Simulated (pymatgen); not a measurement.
# Neutron powder lines of LaTe₃

LaTe₃ is orthorhombic, space group Cmcm (No. 63). The neutron powder pattern was calculated from the crystal structure from 5° to 70° for neutrons of 2.0775 Å (kinematic theory, the nuclei alone scatter, the atoms at rest). Lines under 1 % of the strongest are left out.

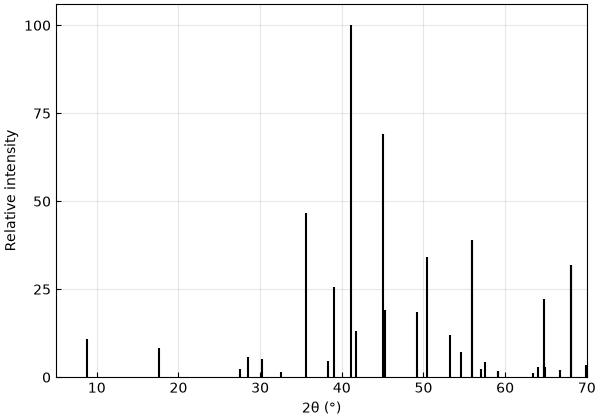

**Which spacing of lattice planes gives the strongest line?** d = λ / (2 sin θ) = 2.0775 / (2 × sin 20.545°) = 2.960 Å; the planes are (131).

**Where would the line at 55.91° stand with neutrons of 1.8 Å?** The spacing stays at 2.216 Å, so sin θ = 1.8 / (2 × 2.216) = 0.4061 and 2θ = 47.9°.

Measured cost: 1.2 s on 1 thread of Arm Neoverse V2, shared host (pymatgen, neutron powder pattern, LaTe3).
